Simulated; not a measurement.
**CH5Al (triplet): one geometry, many settings at a displaced geometry (v1)**

Aim: run CH5Al (triplet) at one geometry under a spread of methods and options, and see what each costs and gives.

Program: an electronic-structure code, Gaussian basis. Level of theory: the settings change from run to run. These are calculated values, not measurements.

23 further runs of the same task are left out: 10 that didn't finish, 13 set aside as unsound or not needed. Runs told in other sessions of the task aren't counted.

### 1 The geometry

The geometry is a PBE0/def2-TZVP stationary point (not a proven minimum) with its atoms shifted at random (size 0.040 Å).

7 atoms, charge 0, spin multiplicity 3.

Atoms are counted from 1 here; the program's logs count them from 0.

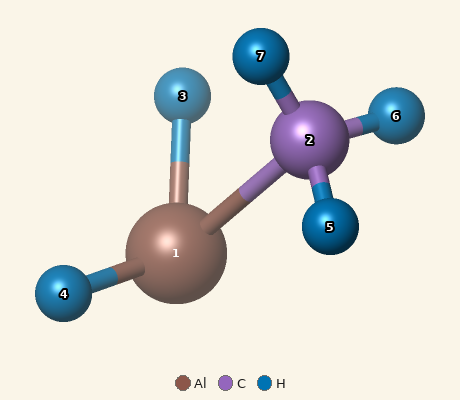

The structure; aluminium brown, carbon purple, hydrogen blue; atoms are numbered from 1 in the order of the file.

### 2 BCCD(T) on ROHF/6-31G

in.yaml reads:

```yaml
crystal:
  periodic: [false, false, false]
  atoms:
    - {symbol: Al, position_ang: [-0.072371, 0.047228, 0.788770]}
    - {symbol: C, position_ang: [0.036200, -0.086949, -1.460548]}
    - {symbol: H, position_ang: [0.835681, 1.364621, 0.124884]}
    - {symbol: H, position_ang: [0.740324, -1.200503, 1.316258]}
    - {symbol: H, position_ang: [-0.556393, -1.044930, -1.445265]}
    - {symbol: H, position_ang: [-0.596083, 0.711766, -1.906558]}
    - {symbol: H, position_ang: [1.082401, -0.059110, -1.799874]}
basis:
  gaussian: {orbitals: 6-31G}
magnetization: {spin_polarized: false, initial_magnetization: 2}
hamiltonian: {pseudopotentials: {relativity: scalar}}
correlation: {method: bccd_t, electrons: outside_noble_gas}
output: {forces: true}
```

Run with:

```bash
dft run in.yaml --threads 1 --pin off --events-out ev --progress --plain --max-ram 2393MiB
```

Log (excerpt; [...] marks lines left out):

```text
Functional definition: HF
  name "HF"
  cite "Fock, Z. Phys. 61, 126 (1930) doi:10.1007/BF01340294"
  parent pbe
[...]
425 factors; integrals over basis functions are off by at most 2.2e-4 eV
[...]
mean field -7698.70271015 eV, -282.9221062298 hartree, gradient 3.2e-6 eV, S^2 2.000000; 0 other end points of the search recorded, 0 dependent functions left out
6 core orbitals not correlated: weight in the atoms' cores, before any rotation towards them, 1.000 or more for the frozen orbitals, at most 0.000 for the correlated occupied ones
reference -7698.70271015 eV, -282.9221062298 hartree; 7, 5 occupied and 19, 21 virtual orbitals, 425 factors
second order -3.26092532 eV of doubles, -0.05845659 eV of singles
cycle   1  -3.92044421 eV  change   -6.0e-1 eV  update   7.5e-2
[...]
cycle  15  -4.26397472 eV  change    3.1e-7 eV  update   1.0e-6
perturbative correction -0.09140618 eV, -0.0033591152 hartree
[...]
Total energy: -7703.05809105 eV, -283.0821635258 hartree
Relativity: scalar
Atom 0 at    -0.072371     0.047228     0.788770 Å, force    -0.310147     0.811861     0.080198 eV/Å
Atom 1 at     0.036200    -0.086949    -1.460548 Å, force    -1.096789     0.111026    -0.893264 eV/Å
Atom 2 at     0.835681     1.364621     0.124884 Å, force    -0.056711    -0.090280     0.214479 eV/Å
Atom 3 at     0.740324    -1.200503     1.316258 Å, force     0.426084    -0.584591     0.281332 eV/Å
Atom 4 at    -0.556393    -1.044930    -1.445265 Å, force     0.889846     0.299326    -0.040946 eV/Å
Atom 5 at    -0.596083     0.711766    -1.906558 Å, force     0.456374    -0.135251     0.267779 eV/Å
Atom 6 at     1.082401    -0.059110    -1.799874 Å, force    -0.308657    -0.412091     0.090422 eV/Å
Dipole moment:    -0.094168    -0.018302    -0.342630 e Å
```

Wall time 2 s (1 thread of AMD EPYC 7B13, shared host).

From the report: correlation -4.3554 eV; largest double amplitude 0.04.

### 3 CCSD on UHF/cc-pVDZ

in.yaml: that of step 2 with these lines changed.

```diff
@@ -11,6 +11,4 @@
 basis:
-  gaussian: {orbitals: 6-31G}
-magnetization: {spin_polarized: false, initial_magnetization: 2}
-hamiltonian: {pseudopotentials: {relativity: scalar}}
-correlation: {method: bccd_t, electrons: outside_noble_gas}
-output: {forces: true}
+  gaussian: {orbitals: cc-pVDZ}
+magnetization: {spin_polarized: true, initial_magnetization: 2}
+correlation: {method: ccsd, electrons: valence, diis_vectors: 2}
```

The command is unchanged.

Log (excerpt; [...] marks lines left out):

```text
Functional definition: HF
  name "HF"
  cite "Fock, Z. Phys. 61, 126 (1930) doi:10.1007/BF01340294"
  parent pbe
[...]
526 factors; integrals over basis functions are off by at most 1.2e-3 eV
[...]
mean field -7689.17530962 eV, -282.5719807184 hartree, gradient 1.9e-6 eV, S^2 2.020890; 1 other end points of the search recorded, 0 dependent functions left out
determinant -7689.17530962 eV, -282.5719807184 hartree, with singles and doubles -7695.72720582 eV, -282.8127584627 hartree
determinant -7685.73840013 eV, -282.4456766243 hartree, with singles and doubles -7692.80649739 eV, -282.7054244077 hartree
6 core orbitals not correlated: weight in the atoms' cores, before any rotation towards them, 1.000 or more for the frozen orbitals, at most 0.000 for the correlated occupied ones
reference -7689.17530962 eV, -282.5719807184 hartree; 7, 5 occupied and 44, 46 virtual orbitals, 526 factors
second order -5.39870897 eV of doubles, -0.00000000 eV of singles
cycle   1  -6.55186348 eV  change    3.3e-5 eV  update   2.2e-3
[...]
cycle  12  -6.55364611 eV  change    5.1e-6 eV  update   3.6e-6
Total energy: -7695.72895574 eV, -282.8128227709 hartree
```

It took 2.8 s on 1 thread of AMD EPYC 7B13, shared host.

From the report: ⟨S²⟩ of the determinant 2.021 (pure triplet: 2.00); correlation -6.5536 eV; T1 0.025; largest double amplitude 0.04.

### 4 CCSD(T)/cc-pVDZ

in.yaml: that of step 3 with these lines changed.

```diff
@@ -12,3 +12,5 @@
   gaussian: {orbitals: cc-pVDZ}
-magnetization: {spin_polarized: true, initial_magnetization: 2}
-correlation: {method: ccsd, electrons: valence, diis_vectors: 2}
+magnetization: {spin_polarized: false, initial_magnetization: 2}
+hamiltonian: {xc: {name: B3LYP}, pseudopotentials: {relativity: scalar}}
+correlation: {method: ccsd_t, electrons: outside_noble_gas}
+scf: {lower_state_search: off}
```

Same command.

Log (excerpt; [...] marks lines left out):

```text
Functional definition: B3LYP
  name "B3LYP"
  cite "Stephens, Devlin, Chabalowski & Frisch, J. Phys. Chem. 98, 11623 (1994) doi:10.1021/j100096a001"
  cite "Becke, Phys. Rev. A 38, 3098 (1988) doi:10.1103/PhysRevA.38.3098"
  cite "Lee, Yang & Parr, Phys. Rev. B 37, 785 (1988) doi:10.1103/PhysRevB.37.785"
  cite "Vosko, Wilk & Nusair, Can. J. Phys. 58, 1200 (1980) doi:10.1139/p80-159"
[...]
526 factors; integrals over basis functions are off by at most 1.2e-3 eV
[...]
mean field -7723.42754960 eV, -283.8307273204 hartree, gradient 3.3e-6 eV, S^2 2.000000; 0 other end points of the search recorded, 0 dependent functions left out
6 core orbitals not correlated: weight in the atoms' cores, before any rotation towards them, 1.000 or more for the frozen orbitals, at most 0.000 for the correlated occupied ones
reference -7699.71155614 eV, -282.9591806361 hartree; 7, 5 occupied and 44, 46 virtual orbitals, 526 factors
second order -5.85645906 eV of doubles, -0.32702272 eV of singles
cycle   1  -6.76756161 eV  change   -5.9e-1 eV  update   6.8e-2
[...]
cycle  11  -7.05857302 eV  change   -4.3e-6 eV  update   1.4e-5
perturbative correction -0.18934197 eV, -0.0069581890 hartree
Total energy: -7706.95947113 eV, -283.2255365992 hartree
Relativity: scalar
Checks for a lower state left out: stability, starts, cluster_reference, orbital_swaps, neighbouring_geometries, increment
```

It took 2.5 s on 1 thread of AMD EPYC 7B13, shared host.

From the report: correlation -7.2479 eV; T1 0.021; largest double amplitude 0.04. The orbitals are Kohn-Sham ones, so correlation energy and T1 don't compare with those on Hartree-Fock orbitals.

### 5 CISD/cc-pVDZ

in.yaml: that of step 4 with these lines changed.

```diff
@@ -13,4 +13,3 @@
 magnetization: {spin_polarized: false, initial_magnetization: 2}
-hamiltonian: {xc: {name: B3LYP}, pseudopotentials: {relativity: scalar}}
-correlation: {method: ccsd_t, electrons: outside_noble_gas}
+correlation: {active_space: {ras: {orbitals: [5, 2, 44], electrons: 12, max_holes: 2, max_particles: 2}, fixed_orbitals: true}}
 scf: {lower_state_search: off}
```

The command is unchanged.

Log:

```text
Functional definition: HF
  name "HF"
  cite "Fock, Z. Phys. 61, 126 (1930) doi:10.1007/BF01340294"
  parent pbe
  exchange = exact_x
  correlation = 0
these checks for a lower state are left out or cut short: stability, starts, cluster_reference, orbital_swaps, neighbouring_geometries, increment
526 factors; integrals over basis functions are off by at most 1.2e-3 eV
mean field evaluation 1: about -7687.5132 eV, gradient 1.5e1 eV
mean field evaluation 2: about -7687.5531 eV, gradient 1.5e1 eV
mean field evaluation 4: about -7688.9173 eV, gradient 2.3e0 eV
mean field evaluation 8: about -7689.0102 eV, gradient 4.7e-1 eV
mean field -7689.01953905 eV, -282.5662562554 hartree, gradient 8.5e-6 eV, S^2 2.000000; 0 other end points of the search recorded, 0 dependent functions left out
reference -7689.01953905 eV, -282.5662562554 hartree; 13, 11 occupied and 44, 46 virtual orbitals, 526 factors
state -7695.15948249 eV, -282.7918950151 hartree
Total energy: -7695.15948249 eV, -282.7918950151 hartree
Checks for a lower state left out: stability, starts, cluster_reference, orbital_swaps, neighbouring_geometries, increment
```

Run time: 5 s. Hardware: 1 thread of AMD EPYC 7B13, shared host.

From the report: 423,461 determinants.

### 6 HF (ROHF)/cc-pVDZ

in.yaml: that of step 5 with these lines changed.

```diff
@@ -13,3 +13,4 @@
 magnetization: {spin_polarized: false, initial_magnetization: 2}
-correlation: {active_space: {ras: {orbitals: [5, 2, 44], electrons: 12, max_holes: 2, max_particles: 2}, fixed_orbitals: true}}
-scf: {lower_state_search: off}
+hamiltonian: {xc: hf}
+accuracy: high
+output: {orbitals: {seedname: orbitals}}
```

Launched as before.

Log:

```text
Functional definition: HF
  name "HF"
  cite "Fock, Z. Phys. 61, 126 (1930) doi:10.1007/BF01340294"
  parent pbe
  exchange = exact_x
  correlation = 0
1349 factors; integrals over basis functions are off by at most 3.6e-9 eV
mean field evaluation 1: about -7687.5121 eV, gradient 1.5e1 eV
mean field evaluation 2: about -7687.5529 eV, gradient 1.5e1 eV
mean field evaluation 4: about -7688.9178 eV, gradient 2.3e0 eV
mean field evaluation 8: about -7689.0102 eV, gradient 4.7e-1 eV
mean field evaluation 16: about -7689.0196 eV, gradient 6.2e-8 eV
mean field -7689.01960775 eV, -282.5662587800 hartree, gradient 6.2e-8 eV, S^2 2.000000; 0 other end points of the search recorded, 0 dependent functions left out
reference -7689.01960775 eV, -282.5662587800 hartree; 13, 11 occupied and 44, 46 virtual orbitals, 1349 factors
Total energy: -7689.01960775 eV, -282.5662587800 hartree
```

Wall time 1 s (1 thread of AMD EPYC 7B13, shared host).

### 7 BCCD on ROHF/def2-SVP

in.yaml: that of step 6 with these lines changed.

```diff
@@ -11,6 +11,4 @@
 basis:
-  gaussian: {orbitals: cc-pVDZ}
+  gaussian: {orbitals: def2-SVP}
 magnetization: {spin_polarized: false, initial_magnetization: 2}
-hamiltonian: {xc: hf}
-accuracy: high
-output: {orbitals: {seedname: orbitals}}
+correlation: {method: bccd, electrons: valence}
```

Launched as before.

Log (excerpt; [...] marks lines left out):

```text
Functional definition: HF
  name "HF"
  cite "Fock, Z. Phys. 61, 126 (1930) doi:10.1007/BF01340294"
  parent pbe
[...]
565 factors; integrals over basis functions are off by at most 1.4e-3 eV
[...]
mean field -7686.04857895 eV, -282.4570754854 hartree, gradient 2.2e-6 eV, S^2 2.000000; 1 other end points of the search recorded, 0 dependent functions left out
[...]
6 core orbitals not correlated: weight in the atoms' cores, before any rotation towards them, 1.000 or more for the frozen orbitals, at most 0.000 for the correlated occupied ones
reference -7686.04857895 eV, -282.4570754854 hartree; 7, 5 occupied and 44, 46 virtual orbitals, 565 factors
second order -5.41554374 eV of doubles, -0.08414986 eV of singles
cycle   1  -6.27476708 eV  change   -7.7e-1 eV  update   7.6e-2
[...]
cycle  13  -6.60234871 eV  change    9.2e-8 eV  update   7.5e-6
Total energy: -7692.65092765 eV, -282.6997073251 hartree
```

Wall time 2.7 s (1 thread of AMD EPYC 7B13, shared host).

From the report: correlation -6.6023 eV; largest double amplitude 0.04.

### 8 MP2 on UHF/cc-pVDZ

in.yaml: that of step 7 with these lines changed.

```diff
@@ -11,4 +11,4 @@
 basis:
-  gaussian: {orbitals: def2-SVP}
-magnetization: {spin_polarized: false, initial_magnetization: 2}
-correlation: {method: bccd, electrons: valence}
+  gaussian: {orbitals: cc-pVDZ}
+magnetization: {spin_polarized: true, initial_magnetization: 2}
+correlation: {method: mp2, electrons: outside_noble_gas}
```

Same command.

Log:

```text
Functional definition: HF
  name "HF"
  cite "Fock, Z. Phys. 61, 126 (1930) doi:10.1007/BF01340294"
  parent pbe
  exchange = exact_x
  correlation = 0
526 factors; integrals over basis functions are off by at most 1.2e-3 eV
mean field evaluation 1: about -7687.5568 eV, gradient 1.2e1 eV
mean field evaluation 2: about -7687.5980 eV, gradient 1.2e1 eV
mean field evaluation 4: about -7689.0841 eV, gradient 1.9e0 eV
mean field evaluation 8: about -7689.1724 eV, gradient 1.9e-1 eV
mean field -7689.17530962 eV, -282.5719807184 hartree, gradient 1.9e-6 eV, S^2 2.020890; 0 other end points of the search recorded, 0 dependent functions left out
6 core orbitals not correlated: weight in the atoms' cores, before any rotation towards them, 1.000 or more for the frozen orbitals, at most 0.000 for the correlated occupied ones
reference -7689.17530962 eV, -282.5719807184 hartree; 7, 5 occupied and 44, 46 virtual orbitals, 526 factors
second order -5.39870897 eV of doubles, -0.00000000 eV of singles
Total energy: -7694.57401860 eV, -282.7703796138 hartree
```

Wall time 0.48 s (1 thread of AMD EPYC 7B13, shared host).

From the report: ⟨S²⟩ of the determinant 2.021 (pure triplet: 2.00).

### 9 MP2 on UHF/cc-pVDZ

in.yaml: that of step 8 with these lines changed.

```diff
@@ -14 +14,2 @@
 correlation: {method: mp2, electrons: outside_noble_gas}
+accuracy: high
```

Launched as before.

Log:

```text
Functional definition: HF
  name "HF"
  cite "Fock, Z. Phys. 61, 126 (1930) doi:10.1007/BF01340294"
  parent pbe
  exchange = exact_x
  correlation = 0
1349 factors; integrals over basis functions are off by at most 3.6e-9 eV
mean field evaluation 1: about -7687.5556 eV, gradient 1.2e1 eV
mean field evaluation 2: about -7687.5978 eV, gradient 1.2e1 eV
mean field evaluation 4: about -7689.0844 eV, gradient 1.9e0 eV
mean field evaluation 8: about -7689.1724 eV, gradient 1.9e-1 eV
mean field evaluation 16: about -7689.1754 eV, gradient 1.9e-8 eV
mean field -7689.17537804 eV, -282.5719832326 hartree, gradient 2.1e-8 eV, S^2 2.020889; 0 other end points of the search recorded, 0 dependent functions left out
6 core orbitals not correlated: weight in the atoms' cores, before any rotation towards them, 1.000 or more for the frozen orbitals, at most 0.000 for the correlated occupied ones
reference -7689.17537804 eV, -282.5719832326 hartree; 7, 5 occupied and 44, 46 virtual orbitals, 1349 factors
second order -5.39874499 eV of doubles, -0.00000000 eV of singles
Total energy: -7694.57412303 eV, -282.7703834517 hartree
```

Wall time 1 s (1 thread of AMD EPYC 7B13, shared host).

From the report: ⟨S²⟩ of the determinant 2.021 (pure triplet: 2.00).

### 10 BCCD(T) on UHF/cc-pVDZ

in.yaml: that of step 9 with these lines changed.

```diff
@@ -13,3 +13,3 @@
 magnetization: {spin_polarized: true, initial_magnetization: 2}
-correlation: {method: mp2, electrons: outside_noble_gas}
+correlation: {method: bccd_t, electrons: outside_noble_gas}
 accuracy: high
```

Launched as before.

Log (excerpt; [...] marks lines left out):

```text
Functional definition: HF
  name "HF"
  cite "Fock, Z. Phys. 61, 126 (1930) doi:10.1007/BF01340294"
  parent pbe
[...]
1349 factors; integrals over basis functions are off by at most 3.6e-9 eV
[...]
mean field -7689.17537804 eV, -282.5719832326 hartree, gradient 2.1e-8 eV, S^2 2.020889; 1 other end points of the search recorded, 0 dependent functions left out
determinant -7689.17537804 eV, -282.5719832326 hartree, with singles and doubles -7695.72725619 eV, -282.8127603137 hartree
determinant -7685.73847837 eV, -282.4456794994 hartree, with singles and doubles -7692.80655886 eV, -282.7054266664 hartree
6 core orbitals not correlated: weight in the atoms' cores, before any rotation towards them, 1.000 or more for the frozen orbitals, at most 0.000 for the correlated occupied ones
reference -7689.17537804 eV, -282.5719832326 hartree; 7, 5 occupied and 44, 46 virtual orbitals, 1349 factors
second order -5.39874499 eV of doubles, -0.00000000 eV of singles
cycle   1  -6.54518079 eV  change    6.7e-3 eV  update   9.9e-3
[...]
cycle  24  -6.54253674 eV  change   3.3e-11 eV  update   1.1e-9
perturbative correction -0.17730824 eV, -0.0065159577 hartree
Total energy: -7695.89522302 eV, -282.8189329809 hartree
```

Run time: 11 s. Hardware: 1 thread of AMD EPYC 7B13, shared host; peak memory 0.42 GiB.

From the report: ⟨S²⟩ of the determinant 2.021 (pure triplet: 2.00); correlation -6.7198 eV; largest double amplitude 0.04.

### 11 All runs side by side

Where basis and cores are those of an earlier UCCSDT(Q)/cc-pVDZ run (-7695.9347 eV), and the records show the same count of frozen orbitals and kind of state, the miss against it is given; a blank cell means that this couldn't be shown.

| level | correlated | functions | energy (eV) | from UCCSDT(Q) (meV) | time |
| --- | --- | --- | --- | --- | --- |
| BCCD(T) on ROHF/6-31G (relativity set) | outside noble gas | 32 | -7703.0581 |  | 2 s |
| CCSD on UHF/cc-pVDZ | valence | 57 | -7695.7290 | 205.7 | 2.8 s |
| CCSD(T)/cc-pVDZ (on B3LYP orbitals, relativity set) | outside noble gas | 57 | -7706.9595 |  | 2.5 s |
| CISD/cc-pVDZ | outside noble gas | 57 | -7695.1595 | 775.2 | 5 s |
| HF (ROHF)/cc-pVDZ |  | 57 | -7689.0196 | 6915.1 | 1 s |
| BCCD on ROHF/def2-SVP | valence | 57 | -7692.6509 |  | 2.7 s |
| MP2 on UHF/cc-pVDZ | outside noble gas | 57 | -7694.5740 | 1360.7 | 0.48 s |
| MP2 on UHF/cc-pVDZ | outside noble gas | 57 | -7694.5741 | 1360.6 | 1 s |
| BCCD(T) on UHF/cc-pVDZ | outside noble gas | 57 | -7695.8952 | 39.5 | 11 s |

### 12 What came out

| quantity | value |
| --- | --- |
| runs | 9 |
| quickest | MP2 on UHF/cc-pVDZ, 0.48 s |
| slowest | BCCD(T) on UHF/cc-pVDZ, 11 s |

Total energies in different bases, with other cores or another treatment of relativity can't be set against each other. BCCD(T) on UHF/cc-pVDZ took 22 times as long as MP2 on UHF/cc-pVDZ; the jobs differ in more than the method. Among the correlated runs with a miss given, it spans +39 to +1361 meV. Hartree-Fock, CASSCF and CASCI lack dynamic correlation by design.
